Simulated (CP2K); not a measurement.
**CS (carbon monosulfide): HF/cc-pVTZ**

What is the vertical singlet–triplet gap of CS (carbon monosulfide) at HF/cc-pVTZ? 

The results are computed with CP2K 2026.2.

5 further runs of the same task are left out: 4 that didn't finish, 1 set aside as unsound or not needed.

**Measured values to compare with.**

NIST CCCBDB quotes, for the gas: dipole moment 1.98 D.

The runs below are set against these values where they give the same quantity.

## 1. The structure to begin with

CS: 2 atoms, total charge 0, spin state singlet. As SMILES, `[C-]#[S+]`. Geometry: the measured bond length.

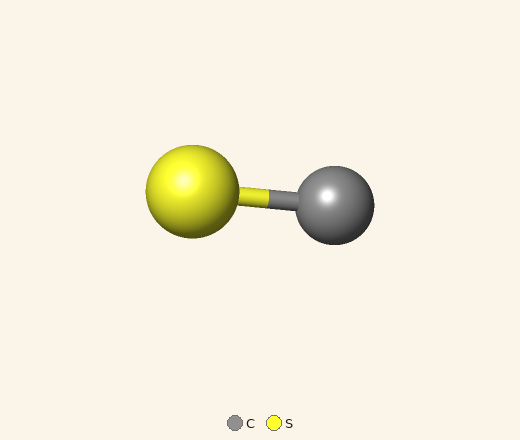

The structure, seen from a chosen angle (carbon grey, sulfur yellow).

## 2. The energy at HF/cc-pVTZ

Input file molecule.xyz:

```xyz
2

C      0.000000     0.000000     0.000000
S      0.000000     0.000000     1.534941
```

Input file qs.inp:

```
&GLOBAL
   PROJECT qs
   RUN_TYPE ENERGY
   PRINT_LEVEL MEDIUM
&END GLOBAL
&FORCE_EVAL
   METHOD Quickstep
   &DFT
      BASIS_SET_FILE_NAME ./cc_pvtz.basis
      POTENTIAL_FILE_NAME POTENTIAL
      CHARGE 0
      MULTIPLICITY 1
      &QS
         METHOD GAPW
         EPS_DEFAULT 1.0E-10
      &END QS
      &MGRID
         CUTOFF 280
         REL_CUTOFF 50
         NGRIDS 4
      &END MGRID
      &POISSON
         PERIODIC NONE
         POISSON_SOLVER MULTIPOLE
      &END POISSON
      &SCF
         SCF_GUESS ATOMIC
         EPS_SCF 1.0E-07
         MAX_SCF 150
         ADDED_MOS 3
         &DIAGONALIZATION
            ALGORITHM STANDARD
         &END DIAGONALIZATION
         &MIXING
            METHOD DIRECT_P_MIXING
            ALPHA 0.4
         &END MIXING
      &END SCF
      &XC
         &XC_FUNCTIONAL NONE
         &END XC_FUNCTIONAL
         &HF
            FRACTION 1
            &SCREENING
               EPS_SCHWARZ 1.0E-10
               SCREEN_ON_INITIAL_P F
            &END SCREENING
            &INTERACTION_POTENTIAL
               POTENTIAL_TYPE COULOMB
            &END INTERACTION_POTENTIAL
            &MEMORY
               MAX_MEMORY 1050
            &END MEMORY
         &END HF
      &END XC
      &PRINT
         &MOMENTS
            PERIODIC F
            REFERENCE COM
            MAX_MOMENT 1
         &END MOMENTS
         &MO ON
            ENERGIES T
            OCCUPATION_NUMBERS T
            NDIGITS 6
            &EACH
               QS_SCF 0
            &END EACH
            ADD_LAST NUMERIC
         &END MO
         &LOWDIN ON
         &END LOWDIN
         &HIRSHFELD OFF
         &END HIRSHFELD
      &END PRINT
   &END DFT
   &SUBSYS
      &CELL
         ABC [angstrom] 7 7 8.5
         PERIODIC NONE
      &END CELL
      &TOPOLOGY
         COORD_FILE_NAME molecule.xyz
         COORD_FILE_FORMAT XYZ
         &CENTER_COORDINATES
         &END CENTER_COORDINATES
      &END TOPOLOGY
      &KIND C
         BASIS_SET cc-pVTZ
         POTENTIAL ALL
         LEBEDEV_GRID 194
         RADIAL_GRID 100
      &END KIND
      &KIND S
         BASIS_SET cc-pVTZ
         POTENTIAL ALL
         LEBEDEV_GRID 194
         RADIAL_GRID 100
      &END KIND
   &END SUBSYS
&END FORCE_EVAL
```

Run with:

```sh
OMP_NUM_THREADS=1 cp2k.psmp -i qs.inp -o qs.out
```

Log:

```text
CP2K| version string:                                       CP2K version 2026.2
[...]
 GLOBAL| Method name                                                        CP2K
[...]
 GLOBAL| Run type                                                         ENERGY
[...]
 DFT| Spin restricted Kohn-Sham (RKS) calculation                            RKS
 DFT| Multiplicity                                                             1
[...]
 DFT| Charge                                                                   0
[...]
 QS| Method:                                                                GAPW
[...]
 QS| Density cutoff [a.u.]:                                                140.0
[...]
 QS| Relative density cutoff [a.u.]:                                        25.0
[...]
                             - Atoms:                                          2
[...]
                             - Spherical basis functions:                     64
[...]
 Number of electrons:                                                         22
[...]
     1 P_Mix/Diag. 0.40E+00   10.5     0.85422184      -435.4619616917 -4.35E+02
[...]
    18 DIIS/Diag.  0.14E-07    0.2     0.00000004      -435.3527746181  1.14E-13
  *** SCF run converged in    18 steps ***
[...]
  Overlap energy of the core charge distribution:               0.00000357317980
  Self energy of the core charge distribution:               -201.05623874789126
  Core Hamiltonian energy:                                   -236.25843392048114
  Hartree energy:                                              35.55261914841497
  Exchange-correlation energy:                                  0.00000000000000
  Hartree-Fock Exchange energy:                               -30.09651041164523
[...]
                     Mulliken Population Analysis
 #  Atom  Element  Kind  Atomic population                           Net charge
       1     C        1          6.081528                             -0.081528
       2     S        2         15.918472                              0.081528
 # Total charge                             22.000000                  0.000000
[...]
  Dipole moment [Debye]
    X=  0.9939969E-10 Y=  0.9941259E-10 Z=  0.1575500E+01  Total=      1.5754997
 ENERGY| Total FORCE_EVAL ( QS ) energy [hartree]           -435.352774618066917
[...]
```

Wall time 16 s (1 thread of Arm Neoverse V1, shared host); peak memory 0.33 GiB.

## 3. The triplet, same level

molecule.xyz is that of step 2.

Input file qs.inp:

```
&global
   project_name qs
   run_type ENERGY
   print_level MEDIUM
&end

&force_eval
   method QUICKSTEP
   &dft
      basis_set_file_name ./cc_pvtz.basis
      potential_file_name POTENTIAL
      multiplicity 3
      unrestricted_kohn_sham T
      ! Quickstep
      &qs
         method GAPW
         eps_default 1.0E-10
      &end
      &mgrid
         cutoff 280
         rel_cutoff 50
         ngrids 4
      &end
      &poisson
         periodic NONE
         poisson_solver MULTIPOLE
      &end
      ! SCF settings
      &scf
         scf_guess ATOMIC
         eps_scf 1.0E-07
         max_scf 150
         added_mos 5
         &diagonalization
            algorithm STANDARD
         &end
         &mixing
            method DIRECT_P_MIXING
            alpha 0.4
         &end
      &end
      &xc
         &xc_functional NONE
         &end
         ! exact exchange
         &hf
            fraction 1
            &screening
               eps_schwarz 1.0E-10
            &end
            &memory
               max_memory 1050
            &end
         &end
      &end
      &print
         &moments
            periodic F
            reference COM
            max_moment 1
         &end
         &mo ON
            energies T
            occupation_numbers T
            ndigits 6
            &each
               qs_scf 0
            &end
            add_last NUMERIC
         &end
         &lowdin ON
         &end
         &hirshfeld OFF
         &end
      &end
   &end
   ! atoms, cell and kinds
   &subsys
      &cell
         abc 7 7 8.5
         periodic NONE
      &end
      &topology
         coord_file_name molecule.xyz
         coord_file_format XYZ
         &center_coordinates
         &end
      &end
      &kind C
         basis_set cc-pVTZ
         potential ALL
         lebedev_grid 194
         radial_grid 100
      &end
      &kind S
         basis_set cc-pVTZ
         potential ALL
         lebedev_grid 194
         radial_grid 100
      &end
   &end
&end
```

Run with:

```sh
OMP_NUM_THREADS=1 cp2k.psmp -i qs.inp -o qs.out
```

Log:

```text
CP2K| version string:                                       CP2K version 2026.2
[...]
 GLOBAL| Method name                                                        CP2K
[...]
 GLOBAL| Run type                                                         ENERGY
[...]
 DFT| Spin unrestricted (spin-polarized) Kohn-Sham calculation               UKS
 DFT| Multiplicity                                                             3
[...]
 DFT| Charge                                                                   0
[...]
 QS| Method:                                                                GAPW
[...]
 QS| Density cutoff [a.u.]:                                                140.0
[...]
 QS| Relative density cutoff [a.u.]:                                        25.0
[...]
                             - Atoms:                                          2
[...]
                             - Spherical basis functions:                     64
[...]
 Number of electrons:                                                         12
[...]
     1 P_Mix/Diag. 0.40E+00   10.4     0.43167970      -435.7087494245 -4.36E+02
[...]
    34 DIIS/Diag.  0.75E-07    0.3     0.00000006      -435.2698954312  2.27E-13
  *** SCF run converged in    34 steps ***
[...]
  Overlap energy of the core charge distribution:               0.00000357317980
  Self energy of the core charge distribution:               -201.05623874789126
  Core Hamiltonian energy:                                   -235.87643227854153
  Hartree energy:                                              35.39836323358190
  Exchange-correlation energy:                                  0.00000000000000
  Hartree-Fock Exchange energy:                               -30.24767566236653
[...]
  Ideal and single determinant S**2 :                    2.000000       2.376734
[...]
                     Mulliken Population Analysis
 #  Atom  Element  Kind  Atomic population (alpha,beta) Net charge  Spin moment
       1     C        1         4.194465     1.841128    -0.035594     2.353337
       2     S        2         7.805535     8.158872     0.035594    -0.353337
 # Total charge and spin       12.000000    10.000000    -0.000000     2.000000
[...]
  Dipole moment [Debye]
    X=  0.7439571E-10 Y=  0.7438939E-10 Z= -0.5439650E+00  Total=      0.5439650
 ENERGY| Total FORCE_EVAL ( QS ) energy [hartree]           -435.269895431156328
[...]
```

Wall time 21 s (1 thread of Arm Neoverse V1, shared host); peak memory 0.34 GiB.

## 4. Summary of results

Level: HF/cc-pVTZ.

| quantity | value |
| --- | --- |
| singlet: total energy | -435.35277 Eh |
| singlet: dipole moment | 1.58 D |
| singlet: HOMO energy | -12.48 eV |
| singlet: LUMO energy | 1.75 eV |
| singlet: HOMO–LUMO gap | 14.24 eV |
| triplet: total energy | -435.26990 Eh |
| triplet: dipole moment | 0.54 D |
| triplet: HOMO energy (highest over α and β) | -8.49 eV |
| triplet: LUMO energy (lowest over α and β) | 0.59 eV |
| triplet: ⟨S²⟩ | 2.377 |
| vertical energy of the triplet above the singlet | 2.255 eV |

**Reading.** At this shape the triplet lies 2.26 eV (52 kcal/mol) above the singlet. At HF/cc-pVTZ: The measured dipole moment is 1.98 D (NIST CCCBDB); the computed value is 0.40 D (20 %) too low. ⟨S²⟩ (triplet) is 2.38 where a pure triplet has 2.00: the reference is spin-contaminated.
